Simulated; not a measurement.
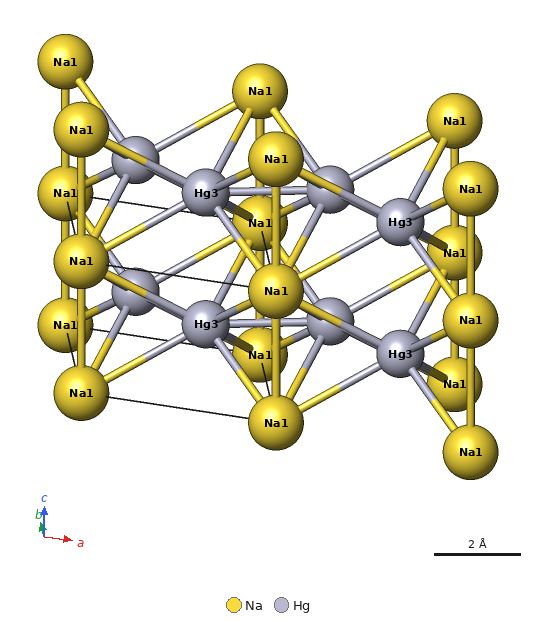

The structure as given in the input (ball-and-stick view of the cell of the calculation, repeated 2 × 1 × 2, seen at an oblique angle; atoms are numbered from 1 in the order of the input). An atom can appear more than once, as a periodic image.

## Geometry relaxation of NaHg₂ (part 1 of 2)

NaHg₂ (P6/mmm, 3 atoms in the cell), computed with DFT PBE, scalar-relativistic, plane waves, PAW, no spin polarisation.

The structure derives from an entry of the Crystallography Open Database. Figures and captions count atoms from 1; the log counts them from 0 in places.

### Input file
```yaml
crystal:
  lattice:
    - [5.0457070012, 0.0, 0.0]
    - [-2.5228535006, 4.3697104431, 0.0]
    - [0.0, 0.0, 3.2411323048]
  atoms:
    - { symbol: Na, position: [0.0, 0.0, 0.0] }
    - { symbol: Hg, position: [0.3333333333, 0.6666666667, 0.5] }
    - { symbol: Hg, position: [0.6666666667, 0.3333333333, 0.5] }
basis:
  ecutwfc: 420
  ecutrho_ratio: 4
kpoints:
  mp_grid: { grid: [8, 8, 10] }
hamiltonian:
  xc: pbe
scf:
  occupations: { method: gaussian, width: 0.05 }
output:
  forces: true
  stress: true
  eigenvalues: true
relax:
  f_tol: 0.01
  max_steps: 60
  cell: { stress_tol: 0.04 }
```

Run on 8 threads of Arm Neoverse V1, 24 GiB of memory available, shared host.

Command:
```bash
dft run input.yaml --threads 8 --pin off --max-ram 15360MiB --backend cpu --events-out ev --progress --plain --runs-dir out
```

### Log
```
Engine: dft, aarch64-unknown-linux-gnu
Pseudopotentials: kind: paw
Pseudopotential: Na, paw, valence charge 9, recommended cutoff 420 eV (normal), Na.paw
Pseudopotential: Hg, paw, valence charge 20, recommended cutoff 420 eV (normal), Hg.paw
Functional definition: PBE
  parameter kappa = 0.804
  parameter beta = 0.06672455060314922
  exchange = pbe_x(kappa = kappa, mu = beta*pi^2/3)
  correlation = pbe_c(beta = beta)
Crystal: 3 atoms, lattice volume = 71.461 Å³
Basis set: ecut = 420 eV, 1385 PW (Γ), exchange–correlation on 72×72×48 points (8 copies of the dense FFT grid, shifted against one another)
Bands: 30, of which v1, the nominal top of the filled ones, is band 25 counted from 1 (24 counted from 0)
Symmetry: 24 space group operations
Space group: P6/mmm (ITA 191), of the structure as read, at distance tolerance 4.1e-5 Å
k-points: 60 of 640
Non-local potential: Na, projectors of the file, l = 0: 3, l = 1: 2, l = 2: 1
Non-local potential: Hg, projectors of the file, l = 0: 3, l = 1: 2, l = 2: 2, l = 3: 1
PAW form: soft (Blöchl's): semilocal exchange-correlation on the pseudo side does not see the compensation charge
PAW one-centre angular grid: Na, 110 points (default); XC on 64 Gauss nodes
PAW one-centre angular grid: Hg, 590 points (default); XC on 64 Gauss nodes
Initial density: superposition of atomic densities (neutral atoms: chi_scale 0, normalization atom), corrected by the library's trained network
Initial wavefunctions: pseudopotential atomic-orbital guess
Functional: x = pbe(κ = 0.804, μ = 0.2195149727645171), c = pbe(β = 0.06672455060314922)
SCF iter   1: F=—  HF=-29114.008383 eV  |F-HF|=—  |Δ(HF+E_count)|=         —  Δρ=1.20e-3  dr2=1.90e-3  ethr=1.77e-3  ⟨swp⟩=6.1  Hψ=6961  notcnv=0
preconditioner: auto → Resta (q_TF=auto, 2.562 Å⁻¹)  ε∞=4.9  [insulator: Δε(μ)=0.074 eV  Ē_g=11.104 eV  σ=0.050 eV  W_gap=0.66  n_scr=26 (ndim 8)  ℏωp=22.0 eV  f_vac=0.005  D(μ)=1.71/eV (n_scr^D=8)  ε∞_Penn≈4.9]
SCF iter   2: F=—  HF=-29114.009365 eV  |F-HF|=—  |Δ(HF+E_count)|=   9.82e-4  Δρ=7.23e-4  dr2=8.48e-4  ethr=3.88e-6  ⟨swp⟩=2.0  Hψ=2958  notcnv=0  defer=1
SCF iter   3: F=—  HF=-29114.009237 eV  |F-HF|=—  |Δ(HF+E_count)|=   1.28e-4  Δρ=1.81e-4  dr2=3.77e-5  ethr=1.73e-6  ⟨swp⟩=2.0  Hψ=1932  notcnv=0  defer=1
SCF iter   4: F=—  HF=-29114.009227 eV  |F-HF|=—  |Δ(HF+E_count)|=   9.84e-6  Δρ=5.97e-5  dr2=2.60e-6  ethr=7.68e-8  ⟨swp⟩=2.1  Hψ=2540  notcnv=0  defer=1
SCF iter   5: F=—  HF=-29114.009229 eV  |F-HF|=—  |Δ(HF+E_count)|=   1.41e-6  Δρ=1.44e-5  dr2=1.58e-7  ethr=5.30e-9  ⟨swp⟩=2.1  Hψ=2607  notcnv=0  defer=1
SCF iter   6: F=-29114.009229 eV  HF=-29114.009229 eV  |F-HF|=3.43e-9  |Δ(HF+E_count)|=   6.79e-8  Δρ=3.03e-6  dr2=4.96e-9  ethr=2.04e-10  ⟨swp⟩=7.6  Hψ=7015  notcnv=0
SCF 1 converged in 6 iterations: F = -29114.009229 eV  dr2 = 4.96e-9
  greatest PAW one-centre occupation: 1.000 electrons in one spin orbital (limit 2), on the Hg atom at site 2 (counted from 0), in its partial waves of l = 0
relax step   1: F+E_penalty+E_count = -29114.00922883 eV  Δ(F+E_penalty+E_count) = +0.000e0 eV  max|allowed force component| = 7.401e-17 eV/Å  Δτ_max = 0.0000 Å  P = +2.569 GPa  Ω = 71.461 Å³  (6 SCF iters, dr2 threshold 1.00e-7 eV, accepted)
Crystal: 3 atoms, lattice volume = 75.761 Å³
Basis set: ecut = 420 eV, 1493 PW (Γ), exchange–correlation on 72×72×48 points (8 copies of the dense FFT grid, shifted against one another)
Initial density: handed on by an earlier stage of this run
Initial wavefunctions: those handed on with the density
iter 1 solved again at ethr=4.09e-5 eV; its pass at ethr=3.10e-3 eV (dr2=2.01e-2 eV) is discarded
SCF iter   1: F=—  HF=-29114.059670 eV  |F-HF|=—  |Δ(HF+E_count)|=         —  Δρ=3.58e-3  dr2=2.12e-2  ethr=4.09e-5  ⟨swp⟩=1.0  Hψ=8752  notcnv=0
preconditioner: auto → Resta (q_TF=auto, 2.537 Å⁻¹)  ε∞=4.8  [insulator: Δε(μ)=0.071 eV  Ē_g=10.877 eV  σ=0.050 eV  W_gap=0.68  n_scr=26 (ndim 8)  ℏωp=21.3 eV  f_vac=0.008  D(μ)=1.06/eV (n_scr^D=6)  ε∞_Penn≈4.8]
SCF iter   2: F=—  HF=-29114.053906 eV  |F-HF|=—  |Δ(HF+E_count)|=   5.76e-3  Δρ=1.65e-3  dr2=5.53e-3  ethr=4.09e-5  ⟨swp⟩=2.5  Hψ=2737  notcnv=0
SCF iter   3: F=—  HF=-29114.051772 eV  |F-HF|=—  |Δ(HF+E_count)|=   2.13e-3  Δρ=5.24e-4  dr2=6.43e-4  ethr=1.13e-5  ⟨swp⟩=1.9  Hψ=2013  notcnv=0
SCF iter   4: F=—  HF=-29114.051481 eV  |F-HF|=—  |Δ(HF+E_count)|=   2.91e-4  Δρ=1.68e-4  dr2=2.68e-5  ethr=1.31e-6  ⟨swp⟩=2.2  Hψ=2303  notcnv=0
SCF iter   5: F=—  HF=-29114.051472 eV  |F-HF|=—  |Δ(HF+E_count)|=   8.70e-6  Δρ=4.46e-5  dr2=1.29e-6  ethr=5.46e-8  ⟨swp⟩=2.2  Hψ=2707  notcnv=0
SCF iter   6: F=-29114.051472 eV  HF=-29114.051472 eV  |F-HF|=2.61e-8  |Δ(HF+E_count)|=   3.59e-8  Δρ=1.54e-5  dr2=9.30e-8  ethr=6.12e-10  ⟨swp⟩=6.5  Hψ=7478  notcnv=0
SCF 2 converged in 6 iterations: F = -29114.051472 eV  dr2 = 9.30e-8
relax step   2: F+E_penalty+E_count = -29114.05147184 eV  Δ(F+E_penalty+E_count) = -4.224e-2 eV  max|allowed force component| = 2.220e-16 eV/Å  Δτ_max = 0.0000 Å  P = +0.692 GPa  Ω = 75.761 Å³  energy of the carried Pulay correction = -9.477e-4 eV  (6 SCF iters, dr2 threshold 3.00e-7 eV, accepted)
Crystal: 3 atoms, lattice volume = 77.583 Å³
Basis set: ecut = 420 eV, 1541 PW (Γ), exchange–correlation on 72×72×48 points (8 copies of the dense FFT grid, shifted against one another)
iter 1 solved again at ethr=5.08e-6 eV; its pass at ethr=3.10e-3 eV (dr2=2.49e-3 eV) is discarded
SCF iter   1: F=—  HF=-29114.056558 eV  |F-HF|=—  |Δ(HF+E_count)|=         —  Δρ=1.27e-3  dr2=2.72e-3  ethr=5.08e-6  ⟨swp⟩=2.0  Hψ=8531  notcnv=0
preconditioner: auto → Resta (q_TF=auto, 2.527 Å⁻¹)  ε∞=4.9  [insulator: Δε(μ)=0.079 eV  Ē_g=10.692 eV  σ=0.050 eV  W_gap=0.73  n_scr=26 (ndim 8)  ℏωp=21.1 eV  f_vac=0.009  D(μ)=1.00/eV (n_scr^D=6)  ε∞_Penn≈4.9]
SCF iter   2: F=—  HF=-29114.055806 eV  |F-HF|=—  |Δ(HF+E_count)|=   7.52e-4  Δρ=5.74e-4  dr2=6.78e-4  ethr=5.08e-6  ⟨swp⟩=2.3  Hψ=2692  notcnv=0
SCF iter   3: F=—  HF=-29114.055543 eV  |F-HF|=—  |Δ(HF+E_count)|=   2.63e-4  Δρ=1.90e-4  dr2=8.37e-5  ethr=1.38e-6  ⟨swp⟩=1.9  Hψ=2004  notcnv=0
SCF iter   4: F=—  HF=-29114.055491 eV  |F-HF|=—  |Δ(HF+E_count)|=   5.16e-5  Δρ=5.67e-5  dr2=3.23e-6  ethr=1.71e-7  ⟨swp⟩=2.2  Hψ=2250  notcnv=0
SCF iter   5: F=-29114.055491 eV  HF=-29114.055491 eV  |F-HF|=4.28e-8  |Δ(HF+E_count)|=   7.44e-7  Δρ=1.44e-5  dr2=1.41e-7  ethr=6.12e-10  ⟨swp⟩=4.1  Hψ=7329  notcnv=0
SCF 3 converged in 5 iterations: F = -29114.055491 eV  dr2 = 1.41e-7
relax step   3: F+E_penalty+E_count = -29114.05549069 eV  Δ(F+E_penalty+E_count) = -4.019e-3 eV  max|allowed force component| = 2.220e-16 eV/Å  Δτ_max = 0.0000 Å  P = +0.078 GPa  Ω = 77.583 Å³  energy of the carried Pulay correction = -1.330e-3 eV  (5 SCF iters, dr2 threshold 3.00e-7 eV, accepted)
Crystal: 3 atoms, lattice volume = 77.865 Å³
iter 1 solved again at ethr=1.48e-7 eV; its pass at ethr=3.10e-3 eV (dr2=7.26e-5 eV) is discarded
SCF iter   1: F=—  HF=-29114.055589 eV  |F-HF|=—  |Δ(HF+E_count)|=         —  Δρ=1.91e-4  dr2=5.87e-5  ethr=1.48e-7  ⟨swp⟩=2.1  Hψ=8257  notcnv=0
preconditioner: auto → Resta (q_TF=auto, 2.526 Å⁻¹)  ε∞=4.9  [insulator: Δε(μ)=0.076 eV  Ē_g=10.644 eV  σ=0.050 eV  W_gap=0.71  n_scr=26 (ndim 8)  ℏωp=21.0 eV  f_vac=0.010  D(μ)=0.98/eV (n_scr^D=6)  ε∞_Penn≈4.9]
SCF iter   2: F=—  HF=-29114.055573 eV  |F-HF|=—  |Δ(HF+E_count)|=   1.67e-5  Δρ=8.47e-5  dr2=1.41e-5  ethr=1.20e-7  ⟨swp⟩=2.5  Hψ=2638  notcnv=0
SCF iter   3: F=—  HF=-29114.055561 eV  |F-HF|=—  |Δ(HF+E_count)|=   1.15e-5  Δρ=2.93e-5  dr2=2.01e-6  ethr=2.89e-8  ⟨swp⟩=1.9  Hψ=1929  notcnv=0
SCF iter   4: F=—  HF=-29114.055560 eV  |F-HF|=—  |Δ(HF+E_count)|=   9.15e-7  Δρ=1.02e-5  dr2=9.00e-8  ethr=4.11e-9  ⟨swp⟩=2.3  Hψ=2612  notcnv=0
SCF iter   5: F=-29114.055560 eV  HF=-29114.055560 eV  |F-HF|=2.46e-9  |Δ(HF+E_count)|=   2.00e-8  Δρ=2.73e-6  dr2=4.63e-9  ethr=1.14e-10  ⟨swp⟩=4.2  Hψ=5566  notcnv=0
SCF 4 converged in 5 iterations: F = -29114.055560 eV  dr2 = 4.63e-9
relax step   4: F+E_penalty+E_count = -29114.05556007 eV  Δ(F+E_penalty+E_count) = -6.938e-5 eV  max|allowed force component| = 3.639e-16 eV/Å  Δτ_max = 0.0000 Å  P = +0.003 GPa  Ω = 77.865 Å³  energy of the carried Pulay correction = -1.388e-3 eV  (5 SCF iters, dr2 threshold 5.57e-8 eV, accepted)
Initial wavefunctions: pseudopotential atomic-orbital guess (no wavefunctions were taken with the density)
iter 1 solved again at ethr=2.79e-8 eV; its pass at ethr=3.10e-3 eV (dr2=1.37e-5 eV) is discarded
SCF iter   1: F=—  HF=-29114.054061 eV  |F-HF|=—  |Δ(HF+E_count)|=         —  Δρ=5.20e-4  dr2=7.83e-6  ethr=2.79e-8  ⟨swp⟩=3.5  Hψ=11619  notcnv=0
preconditioner: auto → Resta (q_TF=auto, 2.526 Å⁻¹)  ε∞=4.9  [insulator: Δε(μ)=0.076 eV  Ē_g=10.639 eV  σ=0.050 eV  W_gap=0.71  n_scr=26 (ndim 8)  ℏωp=21.0 eV  f_vac=0.010  D(μ)=0.96/eV (n_scr^D=6)  ε∞_Penn≈4.9]
SCF iter   2: F=—  HF=-29114.056020 eV  |F-HF|=—  |Δ(HF+E_count)|=   1.96e-3  Δρ=2.63e-4  dr2=1.82e-6  ethr=1.60e-8  ⟨swp⟩=2.0  Hψ=2805  notcnv=0
SCF iter   3: F=—  HF=-29114.056681 eV  |F-HF|=—  |Δ(HF+E_count)|=   6.61e-4  Δρ=2.49e-5  dr2=5.14e-8  ethr=3.72e-9  ⟨swp⟩=2.0  Hψ=2790  notcnv=0
SCF iter   4: F=—  HF=-29114.056687 eV  |F-HF|=—  |Δ(HF+E_count)|=   5.61e-6  Δρ=3.07e-6  dr2=1.43e-8  ethr=1.05e-10  ⟨swp⟩=2.0  Hψ=2790  notcnv=0
SCF iter   5: F=—  HF=-29114.056687 eV  |F-HF|=—  |Δ(HF+E_count)|=   1.06e-8  Δρ=1.22e-6  dr2=1.86e-9  ethr=2.91e-11  ⟨swp⟩=2.0  Hψ=2697  notcnv=0
SCF iter   6: F=—  HF=-29114.056687 eV  |F-HF|=—  |Δ(HF+E_count)|=  8.91e-10  Δρ=3.29e-7  dr2=1.37e-10  ethr=3.79e-12  ⟨swp⟩=2.0  Hψ=2777  notcnv=0
SCF iter   7: F=-29114.056687 eV  HF=-29114.056687 eV  |F-HF|=1.46e-11  |Δ(HF+E_count)|=  1.60e-10  Δρ=8.29e-8  dr2=4.44e-12  ethr=1.00e-12  ⟨swp⟩=5.9  Hψ=7354  notcnv=0
SCF 5 converged in 7 iterations: F = -29114.056687 eV  dr2 = 4.44e-12
relax step   5: F+E_penalty+E_count = -29114.05668679 eV  Δ(F+E_penalty+E_count) = -1.127e-3 eV  max|allowed force component| = 2.220e-16 eV/Å  Δτ_max = 0.0000 Å  P = -0.009 GPa  Ω = 77.865 Å³  stress off target by 2.38e-2 GPa  SCF on the basis re-selected at this cell (its energy is not comparable with the rows above)  (7 SCF iters)
```

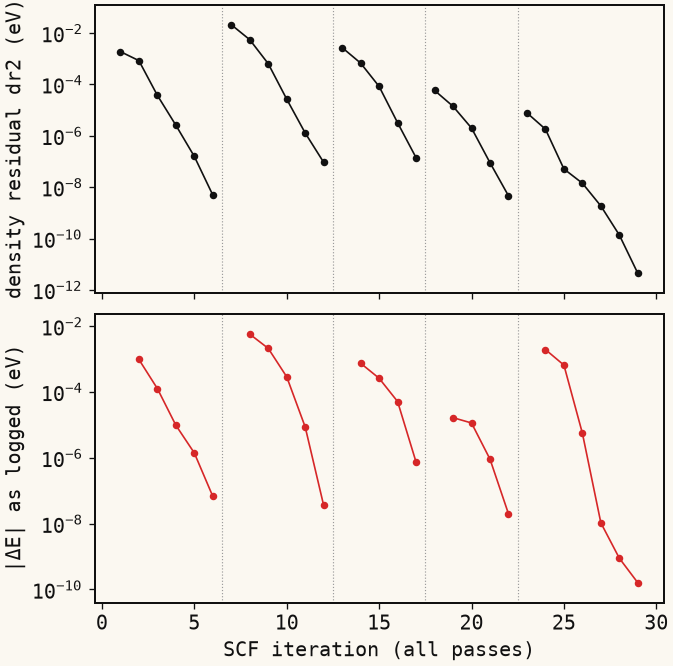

Convergence of the self-consistent field: density residual dr2 and size of the energy change against the SCF iteration. The dotted lines part the SCF passes of the relaxation: geometry steps, rejected trials and re-solves on a re-selected basis. The 5 passes take 5 to 7 iterations each, 29 in all.

Run time: the PBE cell relaxation behind this (3 atoms in its input) took 4.8 s (wall time) on 8 threads of Arm Neoverse V1. The machine was shared with other jobs. The program was a development build.
